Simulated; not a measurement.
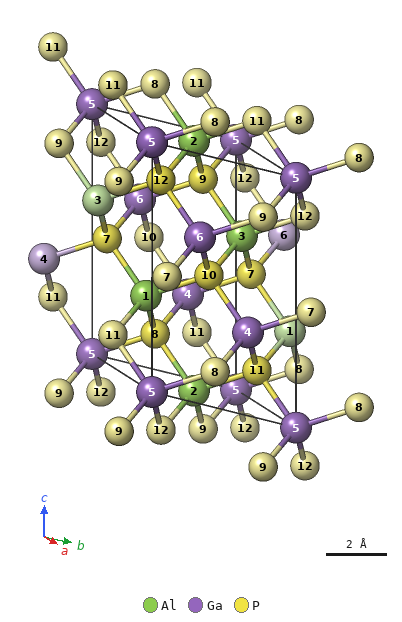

The input geometry (ball-and-stick view of the cell of the calculation, seen slightly off an axis; neighbours outside the cell are drawn fainter; atoms are numbered from 1 in the order of the input).

## Run report: AlGaP2, single-point calculation

The run: single-point calculation of AlGaP2 (P-4m2, 12 atoms in the cell). Method and program: DFT PBE, scalar-relativistic, plane waves, PAW, no spin polarisation.

The structure derives from a Materials Project entry. It belongs to a series of runs on one base structure; here: band edges sought over the zone. Figures and captions count atoms from 1; the log counts them from 0 in places.

### The input
```yaml
crystal:
  lattice:
    - [0.0, 0.0, 5.5019999322]
    - [-3.896075141, -3.896075141, 0.0]
    - [7.7921502821, -3.896075141, 0.0]
  atoms:
    - { symbol: Al, position: [0.5, 0.1666666667, 0.3333333333] }
    - { symbol: Al, position: [0.5, 0.5, 0.0] }
    - { symbol: Al, position: [0.5, 0.8333333333, 0.6666666667] }
    - { symbol: Ga, position: [0.0, 0.6666666667, 0.3333333333] }
    - { symbol: Ga, position: [0.0, 1.0, 0.0] }
    - { symbol: Ga, position: [0.0, 0.3333333333, 0.6666666667] }
    - { symbol: P, position: [0.2511565562, 0.0, 0.5] }
    - { symbol: P, position: [0.2511565562, 0.3333333333, 0.1666666667] }
    - { symbol: P, position: [0.2511565562, 0.6666666667, 0.8333333333] }
    - { symbol: P, position: [0.7488434438, 0.5, 0.5] }
    - { symbol: P, position: [0.7488434438, 0.8333333333, 0.1666666667] }
    - { symbol: P, position: [0.7488434438, 0.1666666667, 0.8333333333] }
basis:
  ecutwfc: 420
kpoints:
  mp_grid: { grid: [8, 8, 8] }
  band_path: { path: [VBM, CBM], npoints: 2 }
hamiltonian:
  xc: pbe
scf:
  occupations: { method: gaussian, width: 0.1 }
output:
  forces: true
  stress: true
  eigenvalues: true
checkpoint:
  read: start.run
  write: ck
  compress: false
  write_wavefunctions: false
  write_every: 100000
```

Launch command:
```bash
dft run input.yaml --threads 2 --pin off --max-ram 5120MiB --backend cpu --events-out ev --progress --plain --runs-dir out
```

### What the program printed
```
Engine: dft, x86_64-unknown-linux-gnu
Pseudopotentials: kind: paw
Pseudopotential: Al, paw, valence charge 3, recommended cutoff 420 eV (normal), Al.paw
Pseudopotential: Ga, paw, valence charge 13, recommended cutoff 420 eV (normal), Ga.paw
Pseudopotential: P, paw, valence charge 5, recommended cutoff 420 eV (normal), P.paw
Functional definition: PBE
  parameter kappa = 0.804
  parameter beta = 0.06672455060314922
  exchange = pbe_x(kappa = kappa, mu = beta*pi^2/3)
  correlation = pbe_c(beta = beta)
Crystal: 12 atoms, lattice volume = 250.551 Å³
Basis set: ecut = 420 eV, 4893 PW (Γ), exchange–correlation on 80×80×120 points (8 copies of the dense FFT grid, shifted against one another)
Bands: 51, of which v1, the nominal top of the filled ones, is band 39 counted from 1 (38 counted from 0)
Symmetry: 12 space group operations
Space group: P-4m2 (ITA 115), of the structure as read, at distance tolerance 6.3e-5 Å
k-points: 105 of 512 (time reversal used)
Non-local potential: Al, projectors of the file, l = 0: 2, l = 1: 2, l = 2: 1
Non-local potential: Ga, projectors of the file, l = 0: 2, l = 1: 2, l = 2: 3, l = 3: 1
Non-local potential: P, projectors of the file, l = 0: 2, l = 1: 2, l = 2: 2
PAW form: soft (Blöchl's): semilocal exchange-correlation on the pseudo side does not see the compensation charge
PAW one-centre angular grid: Al, 110 points (default); XC on 64 Gauss nodes
PAW one-centre angular grid: Ga, 590 points (default); XC on 64 Gauss nodes
PAW one-centre angular grid: P, 110 points (default); XC on 64 Gauss nodes
Initial density: read from a saved state, or passed on in memory by an earlier SCF of this step, an earlier step, the calling program or the single point that the run made first
Initial wavefunctions: pseudopotential atomic-orbital guess
Functional: x = pbe(κ = 0.804, μ = 0.2195149727645171), c = pbe(β = 0.06672455060314922)
iter 1 solved again at ethr=9.96e-7 eV; its pass at ethr=3.10e-3 eV (dr2=7.77e-4 eV) is discarded
SCF iter   1: F=—  HF=-17501.976239 eV  |F-HF|=—  |Δ(HF+E_count)|=         —  Δρ=1.51e-6  dr2=7.03e-9  ethr=9.96e-7  ⟨swp⟩=3.3  Hψ=38859  notcnv=0
eigensolver tolerance schedule: the retry pair's looser diagonalisation over-reported the residual by 110598.35 of it (diagonalisation noise at an unbounded share of the residual, at the tolerance the schedule requests for it); recorded, not acted on — ethr = c·dr2/N_el stays at c = 1.0e-1
preconditioner: auto → Resta (q_TF=auto, 2.246 Å⁻¹)  ε∞=3.9  [insulator: Δε(μ)=1.633 eV  Ē_g=12.144 eV  σ=0.100 eV  W_gap=1.00  n_scr=42 (ndim 8)  ℏωp=20.7 eV  f_vac=0.000  D(μ)=0.00/eV (n_scr^D=0)  ε∞_Penn≈3.9]
SCF iter   2: F=—  HF=-17501.976224 eV  |F-HF|=—  |Δ(HF+E_count)|=   1.50e-5  Δρ=1.19e-6  dr2=3.53e-9  ethr=9.01e-12  ⟨swp⟩=12.1  Hψ=28827  notcnv=0
SCF iter   3: F=-17501.976224 eV  HF=-17501.976224 eV  |F-HF|=1.01e-9  |Δ(HF+E_count)|=   1.29e-9  Δρ=6.93e-7  dr2=1.37e-9  ethr=4.53e-12  ⟨swp⟩=2.0  Hψ=13602  notcnv=0
SCF 1 converged in 3 iterations: F = -17501.976224 eV  dr2 = 1.37e-9
  greatest PAW one-centre occupation: 0.994 electrons in one spin orbital (limit 2), on the Ga atom at site 5 (counted from 0), in its partial waves of l = 2
NSCF: frozen V_eff on 52 k-points
NSCF: frozen V_eff on 52 k-points
NSCF: frozen V_eff on 52 k-points
NSCF: frozen V_eff on 52 k-points
NSCF: frozen V_eff on 41 k-points
NSCF: frozen V_eff on 15 k-points
NSCF: frozen V_eff on 39 k-points
NSCF: frozen V_eff on 29 k-points
NSCF: frozen V_eff on 21 k-points
NSCF: frozen V_eff on 8 k-points
NSCF: frozen V_eff on 15 k-points
NSCF: frozen V_eff on 15 k-points
NSCF: frozen V_eff on 13 k-points
NSCF: frozen V_eff on 5 k-points
NSCF: frozen V_eff on 5 k-points
NSCF: frozen V_eff on 6 k-points
NSCF: frozen V_eff on 6 k-points
NSCF: frozen V_eff on 13 k-points
NSCF: frozen V_eff on 5 k-points
NSCF: frozen V_eff on 5 k-points
NSCF: frozen V_eff on 6 k-points
NSCF: frozen V_eff on 6 k-points
NSCF: frozen V_eff on 3 k-points
SCF converged after 3 iterations
Free energy (F): -17501.976224 eV
Harris-Foulkes:  -17501.976224 eV  (|F-HF|=1.01e-9)
Internal energy: -17501.976224 eV  (E = F + TS)
E sigma→0 (E₀):  -17501.976224 eV
Fermi energy:    6.558649 eV
--- Per-component energies (eV) ---
  E_band       = -204.381696
  E_kinetic    = 835.381892
  E_local      = -7797.851721  (includes V_loc(G=0)·N_el)
  E_nonlocal   = 1510.320745
  E_hartree    = 3582.398112
  E_xc         = -694.496168
  E_vxc        = -624.041093  (∫ρ·V_xc dr)
  E_paw        = -10786.789260  (= ΣΔE_a)
  E_vpaw       = -1292.987287  (= ΣTr[D̂ρ^β])
  E_aug_tail   = -0.000296  (compensation charges beyond the density's cutoff)
  E_ewald      = -4150.939527
  E_smearing   = -0.000000  (= −TS)
  E_closure    = 0.000000  (closes the sum)
  Σ components = -17501.976224   (vs F -17501.976224, Δ=0.00e0)
--- Forces (eV/Å), atoms counted from 1 ---
  atom   1  Al     0.00000000    -0.00000000     0.00000000
  atom   2  Al     0.00000000    -0.00000000     0.00000000
  atom   3  Al     0.00000000    -0.00000000     0.00000000
  atom   4  Ga     0.00000000    -0.00000000    -0.00000000
  atom   5  Ga     0.00000000    -0.00000000     0.00000000
  atom   6  Ga     0.00000000    -0.00000000     0.00000000
  atom   7  P     -0.00000000     0.00000000     0.00140528
  atom   8  P     -0.00000000     0.00000000     0.00140528
  atom   9  P     -0.00000000     0.00000000     0.00140528
  atom  10  P     -0.00000000     0.00000000    -0.00140528
  atom  11  P     -0.00000000     0.00000000    -0.00140528
  atom  12  P     -0.00000000     0.00000000    -0.00140528
  max |Σ_I F_I| component: 7.86e-17 eV/Å
--- Stress (GPa, compression-positive) ---
        0.018789       0.000032      -0.000000
        0.000032       0.018789       0.000000
       -0.000000       0.000000       0.044052
  P = ⅓ Tr σ = 0.0272 GPa (0.272 kbar)
--- Band table (eV; the first three rows and the last of 105) ---
  k-point 0: bands = ["-8.5922", "-8.5657", "-8.5657", "-8.5541", "-8.5541", "-8.5123", "-8.5123", "-8.4986", "-8.4986", "-8.4677", "-8.4613", "-8.4613", "-8.4508", "-8.4508", "-8.4412", "-6.0704", "-4.5020", "-4.5020", "-3.5225", "-3.4784", "-3.4784", "-0.1616", "-0.0973", "-0.0973", "1.4176", "1.4176", "2.7221", "2.7221", "2.8971", "2.8971", "3.4282", "3.4282", "3.8440", "3.8440", "3.8462", "3.8462", "5.6970", "5.7421", "5.7421", "7.4808", "7.5519", "7.7350", "7.7350", "8.4404", "8.6629", "8.6629", "9.1446", "9.1446", "9.8623", "9.8623", "9.9530"]
  k-point 1: bands = ["-8.5912", "-8.5672", "-8.5653", "-8.5589", "-8.5483", "-8.5135", "-8.5125", "-8.5047", "-8.4924", "-8.4673", "-8.4644", "-8.4578", "-8.4532", "-8.4487", "-8.4416", "-6.0434", "-4.8344", "-4.1637", "-3.5185", "-3.4942", "-3.4666", "-0.2431", "-0.1473", "0.0051", "0.9520", "1.9616", "2.5637", "2.7891", "2.9450", "3.0563", "3.3561", "3.3710", "3.6700", "3.6718", "4.0613", "4.0648", "5.5241", "5.6332", "5.6715", "7.5533", "7.6055", "7.7362", "7.9692", "8.2478", "8.4774", "8.6123", "9.1005", "9.2315", "9.8328", "9.8711", "10.0567"]
  k-point 2: bands = ["-8.5884", "-8.5699", "-8.5652", "-8.5624", "-8.5418", "-8.5168", "-8.5131", "-8.5095", "-8.4870", "-8.4669", "-8.4660", "-8.4561", "-8.4540", "-8.4471", "-8.4428", "-5.9626", "-5.1425", "-3.8507", "-3.5097", "-3.5076", "-3.4621", "-0.4224", "-0.1071", "0.0565", "0.6083", "2.4779", "2.5796", "2.7506", "3.1697", "3.1809", "3.2265", "3.2335", "3.5431", "3.5455", "4.3165", "4.3217", "5.0292", "5.4543", "5.4803", "7.4300", "7.8758", "7.9245", "7.9611", "8.1688", "8.2484", "8.7657", "9.0425", "9.5015", "9.6564", "10.2227", "10.3464"]
  k-point 104: bands = ["-8.5760", "-8.5760", "-8.5740", "-8.5458", "-8.5458", "-8.5423", "-8.5108", "-8.5108", "-8.5099", "-8.4547", "-8.4535", "-8.4530", "-8.4530", "-8.4513", "-8.4513", "-4.5408", "-4.4395", "-4.4395", "-4.2768", "-4.1747", "-4.1747", "-0.2603", "-0.2603", "0.3051", "0.3051", "0.6208", "1.2731", "2.7048", "2.7839", "4.2633", "4.2633", "4.3130", "4.3130", "4.7170", "4.7954", "4.7954", "4.8142", "4.8561", "4.8561", "7.9538", "7.9538", "8.8495", "8.8495", "8.9131", "9.4093", "10.2507", "10.2507", "10.5586", "10.5586", "10.5944", "10.5944"]
```

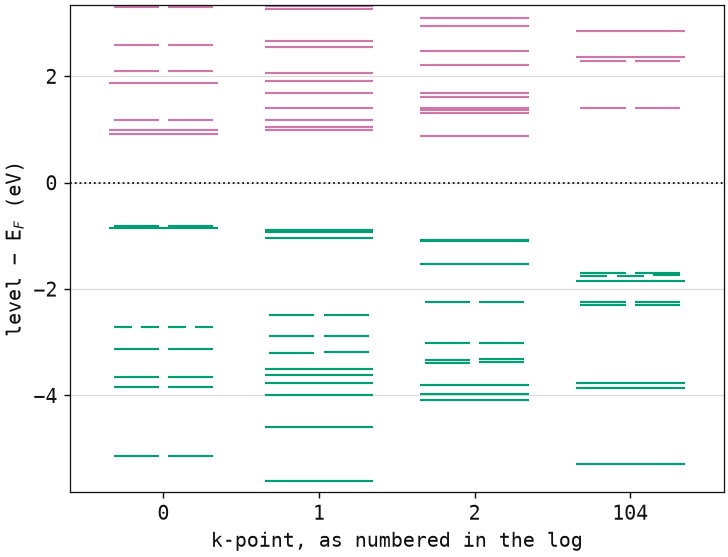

Kohn–Sham levels near the Fermi level (dotted) at the few k-points that the log prints; levels within 0.02 eV of each other stand side by side. Among these points the highest filled and lowest empty levels are 1.69 eV apart; the gap on the full mesh, 1.63 eV, has an edge at a point that isn't printed.

### Key numbers

- outcome: converged
- space group (tolerance 0.01 Å): P-4m2 (115)
- electrons treated: 78
- free energy: −17501.9762 eV
- Fermi energy: 6.559 eV
- gap on the k-point mesh: 1.63 eV
- gap on the band path: 1.63 eV
- pressure: 0.03 GPa
- largest force (length of the vector): 0.001 eV/Å
- hardware: 2 threads of Intel Xeon @ 2.50GHz (Skylake/Cascade Lake), 64 GiB of memory available, shared host
- wall time: 2.5 min (CPU time 4.9 min)
- peak memory: 1.2 GiB
